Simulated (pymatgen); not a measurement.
# X-ray and neutron powder patterns of EuCd₂Sb₂

EuCd₂Sb₂, trigonal, space group P3̄m1 (No. 164), with a = 4.744 Å and c = 7.705 Å (computed by DFT). The two patterns below are simulations from the same structure, for X-rays of 0.7293 Å and neutrons of 1.622 Å (without magnetic scattering). The axis d doesn’t depend on the wavelength, so lines of the same planes stand at the same place.

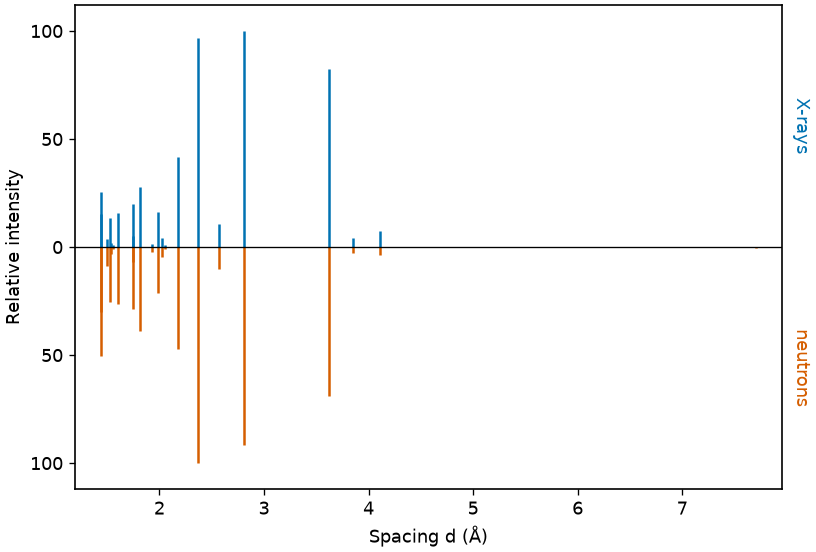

In the range that both cover, (012) (d = 2.810 Å) is the strongest line with X-rays and (110) (d = 2.372 Å) with neutrons. (122) goes from 25 % with X-rays to 51 % with neutrons. X-rays scatter from electrons, so Eu with 63 of them outweighs Cd with 48, and the atoms' scattering falls off towards small d. Neutrons scatter from nuclei, without such a fall-off, and with scattering lengths that have nothing to do with the number of electrons: 7.2 fm for Eu, 5.6 fm for Sb and 4.9 fm for Cd. The X-ray pattern was computed with B factors of 0.9 to 1.0 Å², the neutron pattern with B factors of 0.4 to 0.7 Å². Both patterns are scaled to their strongest line in the range shown; lines under about 0.5 % are missing.

Wall times of the underlying runs (pymatgen, EuCd2Sb2), all on 1 thread of Arm Neoverse N1, shared host:

| run | wall time |
| --- | --- |
| X-ray powder pattern | 2 s |
| neutron powder pattern | 2.1 s |
